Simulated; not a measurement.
Geometry relaxation, with input and output: HfSiO4 (part 1 of 3)

The run: geometry relaxation of HfSiO4 (P1, 36 atoms in the cell). Method and program: DFT PBE, scalar-relativistic, plane waves, PAW, no spin polarisation.

The structure derives from a Materials Project entry. It belongs to a series of runs on one base structure; here: the perfect supercell shaken and relaxed. Figures and captions count atoms from 1; the log counts them from 0 in places.

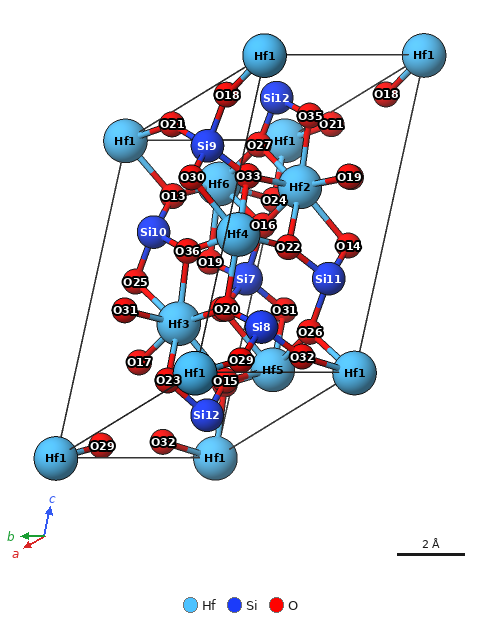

Fig. 1: The starting structure (ball-and-stick view of the cell of the calculation, seen at an oblique angle; atoms are numbered from 1 in the order of the input).

## Summary

- outcome: converged
- space group (tolerance 0.01 Å): P1 (1) → I4₁/amd (141)
- electrons treated: 324
- free energy: −111815.1907 eV
- Fermi energy: 12.292 eV
- gap on the k-point mesh: 5.32 eV
- final volume: 398.38 Å³
- largest force (length of the vector) at the end: 0.001 eV/Å
- final cell: a = 6.645 Å, b = 6.645 Å, c = 10.173 Å, α = 109.06°, β = 109.06°, γ = 90.00°
- hardware: 8 threads of Arm Neoverse V2, 24 GiB of memory available, shared host
- wall time: 28 s (CPU time 3.6 min)
- peak memory: 2.8 GiB

Spin–orbit coupling is left out, which matters for Hf.

## The input
```yaml
crystal:
  lattice:
    - [-6.6449050358, 0.0, 0.0]
    - [0.0, 6.6449050358, 0.0]
    - [3.3224525179, -3.3224525179, -9.0224221558]
  atoms:
    - { symbol: Hf, position: [0.0031387716, 0.000523647, -0.0015927256] }
    - { symbol: Hf, position: [0.3451017215, 0.3402450773, 0.6764803621] }
    - { symbol: Hf, position: [0.6674956206, 0.6691362253, 0.3325910096] }
    - { symbol: Hf, position: [0.2495837743, 0.7344542491, 0.5012662485] }
    - { symbol: Hf, position: [0.5846281165, 0.0784923799, 0.1646240807] }
    - { symbol: Hf, position: [0.9137737709, 0.4214716024, 0.8384127133] }
    - { symbol: Si, position: [0.7475785327, 0.2477034187, 0.4951722892] }
    - { symbol: Si, position: [0.0831034793, 0.586451957, 0.1650950554] }
    - { symbol: Si, position: [0.4257009494, 0.915604791, 0.8279033944] }
    - { symbol: Si, position: [0.8334535848, 0.8270208631, 0.6655605109] }
    - { symbol: Si, position: [0.1667369243, 0.1683908022, 0.3396612606] }
    - { symbol: Si, position: [0.4927627179, 0.4971948931, 0.9972601635] }
    - { symbol: O, position: [0.8887410468, 0.7147124784, 0.7938523003] }
    - { symbol: O, position: [0.2282146437, 0.0444900364, 0.460401212] }
    - { symbol: O, position: [0.5574887749, 0.3810452323, 0.1232323345] }
    - { symbol: O, position: [0.6204044313, 0.3123235434, 0.6288720563] }
    - { symbol: O, position: [0.9595167288, 0.6439256685, 0.2888281188] }
    - { symbol: O, position: [0.2890010382, 0.9697199917, 0.9522965522] }
    - { symbol: O, position: [0.9854262675, 0.3182976193, 0.6125593229] }
    - { symbol: O, position: [0.3308713476, 0.6477387624, 0.2888908523] }
    - { symbol: O, position: [0.6709072986, 0.9824430906, 0.9612281625] }
    - { symbol: O, position: [0.2290458439, 0.4185246188, 0.4556565188] }
    - { symbol: O, position: [0.5594859016, 0.7425605059, 0.1246160294] }
    - { symbol: O, position: [0.8876106706, 0.0760739668, 0.7819444445] }
    - { symbol: O, position: [0.9577729695, 0.779408011, 0.5430784264] }
    - { symbol: O, position: [0.293808519, 0.118802536, 0.2061043335] }
    - { symbol: O, position: [0.6247727974, 0.4446303681, 0.884629482] }
    - { symbol: O, position: [0.7044595342, 0.3867953291, 0.3878589165] }
    - { symbol: O, position: [0.0253885243, 0.7149397336, 0.0448740676] }
    - { symbol: O, position: [0.3467561651, 0.0318157577, 0.707180877] }
    - { symbol: O, position: [0.693818546, 0.0063303422, 0.3817063889] }
    - { symbol: O, position: [0.0197032827, 0.3403798456, 0.0547997698] }
    - { symbol: O, position: [0.3436332239, 0.6839155037, 0.7106352831] }
    - { symbol: O, position: [0.9249780883, 0.1018479869, 0.2103717434] }
    - { symbol: O, position: [0.2622948131, 0.4402165969, 0.879001781] }
    - { symbol: O, position: [0.5918911384, 0.7717905518, 0.5410631172] }
basis:
  ecutwfc: 420
  xc_grid: 2
kpoints:
  mp_grid: { grid: [2, 2, 2], shift: [0.0, 0.0, 0.0] }
hamiltonian:
  xc: pbe
scf:
  occupations: { method: gaussian, width: 0.02 }
output:
  forces: true
  stress: false
  eigenvalues: true
relax:
  adjacent_minimum: "off"
  f_tol: 0.03
  max_steps: 25
```

Launched with:
```bash
dft run input.yaml --threads 8 --pin off --max-ram 16384MiB --backend cpu --events-out ev --progress --plain --runs-dir out
```

## The program's output
```
Engine: dft, aarch64-unknown-linux-gnu
Pseudopotentials: kind: paw
Pseudopotential: Hf, paw, valence charge 26, recommended cutoff 420 eV (normal), Hf.paw
Pseudopotential: Si, paw, valence charge 4, recommended cutoff 420 eV (normal), Si.paw
Pseudopotential: O, paw, valence charge 6, recommended cutoff 420 eV (normal), O.paw
Functional definition: PBE
  parameter kappa = 0.804
  parameter beta = 0.06672455060314922
  exchange = pbe_x(kappa = kappa, mu = beta*pi^2/3)
  correlation = pbe_c(beta = beta)
Crystal: 36 atoms, lattice volume = 398.383 Å³
Basis set: ecut = 420 eV, 7671 PW (Γ), exchange–correlation on 90×90×144 points (8 copies of the dense FFT grid, shifted against one another)
Bands: 198, of which v1, the nominal top of the filled ones, is band 162 counted from 1 (161 counted from 0)
Symmetry: 1 space group operations
Space group: P1 (ITA 1), of the structure as read, at distance tolerance 7.4e-5 Å
k-points: 8
Non-local potential: Hf, projectors of the file, l = 0: 3, l = 1: 2, l = 2: 2, l = 3: 3
Non-local potential: Si, projectors of the file, l = 0: 2, l = 1: 2, l = 2: 2
Non-local potential: O, projectors of the file, l = 0: 2, l = 1: 2, l = 2: 1
PAW form: soft (Blöchl's): semilocal exchange-correlation on the pseudo side does not see the compensation charge
PAW one-centre angular grid: Hf, 590 points (default); XC on 64 Gauss nodes
PAW one-centre angular grid: Si, 110 points (default); XC on 64 Gauss nodes
PAW one-centre angular grid: O, 110 points (default); XC on 64 Gauss nodes
Initial density: superposition of atomic densities (neutral atoms: chi_scale 0, normalization atom), corrected by the library's trained network
Initial wavefunctions: pseudopotential atomic-orbital guess
Functional: x = pbe(κ = 0.804, μ = 0.2195149727645171), c = pbe(β = 0.06672455060314922)
SCF iter   1: F=—  HF=-111813.367079 eV  |F-HF|=—  |Δ(HF+E_count)|=         —  Δρ=2.24e-3  dr2=1.68e-2  ethr=1.77e-3  ⟨swp⟩=6.0  Hψ=6236  notcnv=0  defer=44
preconditioner: auto → Resta (q_TF=auto, 2.636 Å⁻¹)  ε∞=4.6  [insulator: Δε(μ)=4.767 eV  Ē_g=17.419 eV  σ=0.020 eV  W_gap=1.00  n_scr=118 (ndim 8)  ℏωp=32.9 eV  f_vac=0.050  D(μ)=0.00/eV (n_scr^D=0)  ε∞_Penn≈4.6]
SCF iter   2: F=—  HF=-111813.370609 eV  |F-HF|=—  |Δ(HF+E_count)|=   3.53e-3  Δρ=1.21e-3  dr2=3.73e-3  ethr=5.20e-6  ⟨swp⟩=2.0  Hψ=3061  notcnv=0  defer=234
SCF iter   3: F=—  HF=-111813.372928 eV  |F-HF|=—  |Δ(HF+E_count)|=   2.32e-3  Δρ=4.39e-4  dr2=8.13e-4  ethr=1.15e-6  ⟨swp⟩=2.0  Hψ=2487  notcnv=0  defer=234
SCF iter   4: F=—  HF=-111813.373033 eV  |F-HF|=—  |Δ(HF+E_count)|=   1.05e-4  Δρ=1.35e-4  dr2=8.95e-5  ethr=2.51e-7  ⟨swp⟩=2.0  Hψ=2454  notcnv=0  defer=234
iter 5 did not close the SCF: its close was put off for the readings that it lacked (scf_convergence_deferred on its scf_iter line)
SCF iter   5: F=-111813.373057 eV  HF=-111813.373055 eV  |F-HF|=1.83e-6  |Δ(HF+E_count)|=   2.20e-5  Δρ=5.69e-5  dr2=1.47e-5  ethr=2.76e-8  ⟨swp⟩=2.0  Hψ=2306  notcnv=0  defer=234
SCF iter   6: F=-111813.373058 eV  HF=-111813.373063 eV  |F-HF|=5.94e-6  |Δ(HF+E_count)|=   8.76e-6  Δρ=3.26e-5  dr2=3.69e-6  ethr=4.54e-9  ⟨swp⟩=8.8  Hψ=7104  notcnv=0
SCF 1 converged in 6 iterations: F = -111813.373058 eV  dr2 = 3.69e-6
  greatest PAW one-centre occupation: 0.999 electrons in one spin orbital (limit 2), on the Hf atom at site 2 (counted from 0), in its partial waves of l = 0
relax step   1: F+E_penalty+E_count = -111813.37305754 eV  Δ(F+E_penalty+E_count) = +0.000e0 eV  max|allowed force component| = 3.942e0 eV/Å  Δτ_max = 0.0000 Å  (6 SCF iters, dr2 threshold 2.25e-5 eV, accepted)
Initial density: handed on by an earlier stage of this run
Initial wavefunctions: those handed on with the density
iter 1 solved again at ethr=1.65e-4 eV; its pass at ethr=3.10e-3 eV (dr2=5.34e-1 eV) is discarded
SCF iter   1: F=—  HF=-111814.800969 eV  |F-HF|=—  |Δ(HF+E_count)|=         —  Δρ=1.36e-2  dr2=5.32e-1  ethr=1.65e-4  ⟨swp⟩=1.1  Hψ=5099  notcnv=0  defer=236
preconditioner: auto → Resta (q_TF=auto, 2.636 Å⁻¹)  ε∞=4.5  [insulator: Δε(μ)=5.194 eV  Ē_g=17.478 eV  σ=0.020 eV  W_gap=1.00  n_scr=118 (ndim 8)  ℏωp=32.9 eV  f_vac=0.053  D(μ)=0.00/eV (n_scr^D=0)  ε∞_Penn≈4.5]
SCF iter   2: F=—  HF=-111814.664771 eV  |F-HF|=—  |Δ(HF+E_count)|=   1.36e-1  Δρ=6.10e-3  dr2=9.03e-2  ethr=1.64e-4  ⟨swp⟩=3.2  Hψ=2691  notcnv=0  defer=236
SCF iter   3: F=—  HF=-111814.643311 eV  |F-HF|=—  |Δ(HF+E_count)|=   2.15e-2  Δρ=1.95e-3  dr2=9.28e-3  ethr=2.79e-5  ⟨swp⟩=3.0  Hψ=2806  notcnv=0  defer=236
SCF iter   4: F=—  HF=-111814.642190 eV  |F-HF|=—  |Δ(HF+E_count)|=   1.12e-3  Δρ=6.42e-4  dr2=1.37e-3  ethr=2.87e-6  ⟨swp⟩=2.4  Hψ=2563  notcnv=0  defer=236
SCF iter   5: F=—  HF=-111814.642119 eV  |F-HF|=—  |Δ(HF+E_count)|=   7.05e-5  Δρ=1.63e-4  dr2=1.38e-4  ethr=4.22e-7  ⟨swp⟩=2.0  Hψ=2524  notcnv=0  defer=236
SCF iter   6: F=-111814.642092 eV  HF=-111814.642102 eV  |F-HF|=9.77e-6  |Δ(HF+E_count)|=   1.77e-5  Δρ=8.63e-5  dr2=3.48e-5  ethr=3.09e-8  ⟨swp⟩=11.1  Hψ=7898  notcnv=0
SCF 2 converged in 6 iterations: F = -111814.642092 eV  dr2 = 3.48e-5
relax step   2: F+E_penalty+E_count = -111814.64209204 eV  Δ(F+E_penalty+E_count) = -1.269e0 eV  max|allowed force component| = 2.384e0 eV/Å  Δτ_max = 0.0851 Å  (6 SCF iters, dr2 threshold 1.00e-4 eV, accepted)
SCF iter   1: F=—  HF=-111815.291681 eV  |F-HF|=—  |Δ(HF+E_count)|=         —  Δρ=1.02e-2  dr2=3.23e-1  ethr=1.32e-3  ⟨swp⟩=4.0  Hψ=3344  notcnv=0  defer=241
preconditioner: auto → Resta (q_TF=auto, 2.636 Å⁻¹)  ε∞=4.5  [insulator: Δε(μ)=5.292 eV  Ē_g=17.498 eV  σ=0.020 eV  W_gap=1.00  n_scr=118 (ndim 8)  ℏωp=32.9 eV  f_vac=0.054  D(μ)=0.00/eV (n_scr^D=0)  ε∞_Penn≈4.5]
SCF iter   2: F=—  HF=-111815.209748 eV  |F-HF|=—  |Δ(HF+E_count)|=   8.19e-2  Δρ=4.87e-3  dr2=7.34e-2  ethr=9.96e-5  ⟨swp⟩=2.9  Hψ=3089  notcnv=0  defer=241
SCF iter   3: F=—  HF=-111815.191264 eV  |F-HF|=—  |Δ(HF+E_count)|=   1.85e-2  Δρ=1.74e-3  dr2=9.21e-3  ethr=2.27e-5  ⟨swp⟩=3.6  Hψ=2915  notcnv=0  defer=239
SCF iter   4: F=—  HF=-111815.189597 eV  |F-HF|=—  |Δ(HF+E_count)|=   1.67e-3  Δρ=4.97e-4  dr2=9.77e-4  ethr=2.84e-6  ⟨swp⟩=2.0  Hψ=2514  notcnv=0  defer=239
SCF iter   5: F=—  HF=-111815.189571 eV  |F-HF|=—  |Δ(HF+E_count)|=   2.54e-5  Δρ=1.39e-4  dr2=9.40e-5  ethr=3.09e-8  ⟨swp⟩=11.4  Hψ=8213  notcnv=0
SCF iter   6: F=-111815.189554 eV  HF=-111815.189579 eV  |F-HF|=2.51e-5  |Δ(HF+E_count)|=   8.25e-6  Δρ=7.39e-5  dr2=2.31e-5  ethr=2.90e-8  ⟨swp⟩=6.1  Hψ=5760  notcnv=0
SCF 3 converged in 6 iterations: F = -111815.189554 eV  dr2 = 2.31e-5
  greatest PAW one-centre occupation: 0.999 electrons in one spin orbital (limit 2), on the Hf atom at site 5 (counted from 0), in its partial waves of l = 0
relax step   3: F+E_penalty+E_count = -111815.18955434 eV  Δ(F+E_penalty+E_count) = -5.475e-1 eV  max|allowed force component| = 5.834e-2 eV/Å  Δτ_max = 0.0865 Å  (6 SCF iters, dr2 threshold 1.00e-4 eV, accepted)
iter 1 solved again at ethr=7.11e-9 eV; its pass at ethr=3.10e-3 eV (dr2=2.31e-5 eV) is discarded
SCF iter   1: F=—  HF=-111815.190305 eV  |F-HF|=—  |Δ(HF+E_count)|=         —  Δρ=7.40e-5  dr2=2.31e-5  ethr=7.11e-9  ⟨swp⟩=1.0  Hψ=3712  notcnv=0
preconditioner: auto → Resta (q_TF=auto, 2.636 Å⁻¹)  ε∞=4.5  [insulator: Δε(μ)=5.313 eV  Ē_g=17.484 eV  σ=0.020 eV  W_gap=1.00  n_scr=118 (ndim 8)  ℏωp=32.9 eV  f_vac=0.054  D(μ)=0.00/eV (n_scr^D=0)  ε∞_Penn≈4.5]
SCF iter   2: F=—  HF=-111815.189574 eV  |F-HF|=—  |Δ(HF+E_count)|=   7.31e-4  Δρ=4.14e-5  dr2=9.04e-6  ethr=7.11e-9  ⟨swp⟩=2.0  Hψ=2625  notcnv=0
SCF iter   3: F=—  HF=-111815.189575 eV  |F-HF|=—  |Δ(HF+E_count)|=   1.13e-6  Δρ=2.85e-5  dr2=4.86e-6  ethr=2.79e-9  ⟨swp⟩=2.0  Hψ=1841  notcnv=0
SCF iter   4: F=—  HF=-111815.189577 eV  |F-HF|=—  |Δ(HF+E_count)|=   2.29e-6  Δρ=1.84e-5  dr2=1.38e-6  ethr=1.50e-9  ⟨swp⟩=2.0  Hψ=2015  notcnv=0
SCF iter   5: F=-111815.189577 eV  HF=-111815.189577 eV  |F-HF|=1.52e-8  |Δ(HF+E_count)|=   2.76e-7  Δρ=3.39e-6  dr2=6.14e-8  ethr=3.09e-11  ⟨swp⟩=5.0  Hψ=7035  notcnv=0
SCF 4 converged in 5 iterations: F = -111815.189577 eV  dr2 = 6.14e-8
  greatest PAW one-centre occupation: 0.999 electrons in one spin orbital (limit 2), on the Hf atom at site 1 (counted from 0), in its partial waves of l = 0
relax step   4: F+E_penalty+E_count = -111815.18957724 eV  Δ(F+E_penalty+E_count) = -2.290e-5 eV  max|allowed force component| = 5.801e-2 eV/Å  Δτ_max = 0.0000 Å  (5 SCF iters, accepted)
SCF iter   1: F=—  HF=-111815.191673 eV  |F-HF|=—  |Δ(HF+E_count)|=         —  Δρ=7.48e-4  dr2=1.36e-3  ethr=7.26e-6  ⟨swp⟩=2.0  Hψ=3040  notcnv=0  defer=239
preconditioner: auto → Resta (q_TF=auto, 2.636 Å⁻¹)  ε∞=4.5  [insulator: Δε(μ)=5.320 eV  Ē_g=17.484 eV  σ=0.020 eV  W_gap=1.00  n_scr=118 (ndim 8)  ℏωp=32.9 eV  f_vac=0.054  D(μ)=0.00/eV (n_scr^D=0)  ε∞_Penn≈4.5]
SCF iter   2: F=—  HF=-111815.191420 eV  |F-HF|=—  |Δ(HF+E_count)|=   2.54e-4  Δρ=3.82e-4  dr2=3.24e-4  ethr=4.19e-7  ⟨swp⟩=1.0  Hψ=1824  notcnv=0  defer=239
SCF iter   3: F=—  HF=-111815.191385 eV  |F-HF|=—  |Δ(HF+E_count)|=   3.43e-5  Δρ=9.09e-5  dr2=2.38e-5  ethr=9.99e-8  ⟨swp⟩=2.0  Hψ=2570  notcnv=0  defer=239
SCF iter   4: F=—  HF=-111815.190741 eV  |F-HF|=—  |Δ(HF+E_count)|=   6.44e-4  Δρ=4.40e-5  dr2=5.70e-6  ethr=7.35e-9  ⟨swp⟩=2.0  Hψ=2580  notcnv=0  defer=239
SCF iter   5: F=—  HF=-111815.190740 eV  |F-HF|=—  |Δ(HF+E_count)|=   8.98e-7  Δρ=9.66e-6  dr2=2.68e-7  ethr=1.76e-9  ⟨swp⟩=2.0  Hψ=2417  notcnv=0  defer=239
SCF iter   6: F=-111815.190740 eV  HF=-111815.190740 eV  |F-HF|=8.29e-8  |Δ(HF+E_count)|=   1.92e-7  Δρ=3.45e-6  dr2=4.32e-8  ethr=3.09e-11  ⟨swp⟩=9.4  Hψ=6960  notcnv=0
SCF 5 converged in 6 iterations: F = -111815.190740 eV  dr2 = 4.32e-8
relax step   5: F+E_penalty+E_count = -111815.19074036 eV  Δ(F+E_penalty+E_count) = -1.163e-3 eV  max|allowed force component| = 1.090e-3 eV/Å  Δτ_max = 0.0072 Å  (6 SCF iters, accepted)
```

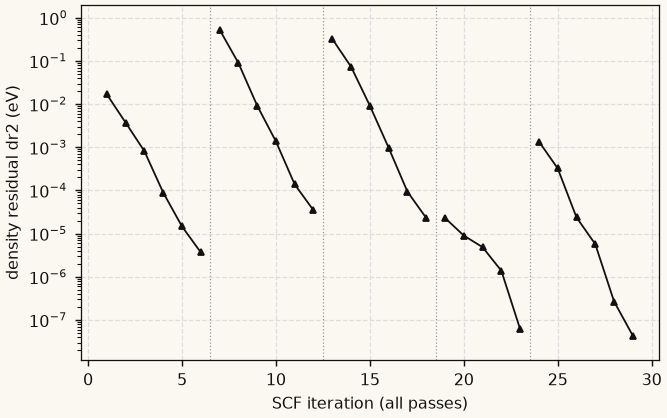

Fig. 2: Convergence of the self-consistent field: density residual dr2 against the SCF iteration. The dotted lines part the SCF passes of the relaxation: geometry steps, rejected trials and re-solves on a re-selected basis. The 5 passes take 5 to 6 iterations each, 29 in all.

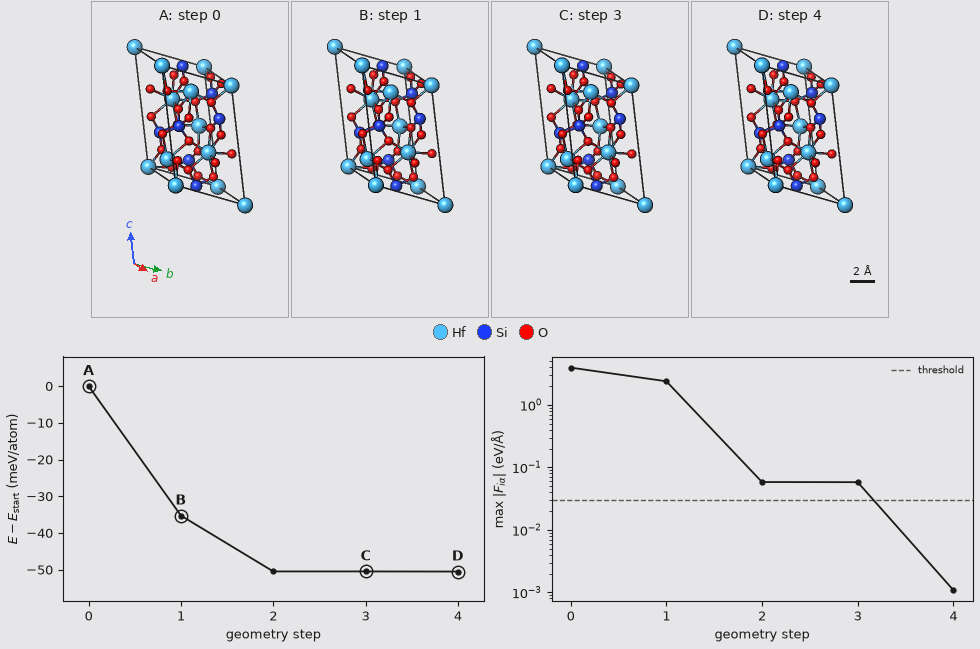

Fig. 3: Frames of the relaxation (ball-and-stick view of the cell of the calculation, seen slightly off an axis) above the curves, on which the letters mark them (the first geometry is step 0 here and step 1 in the log).
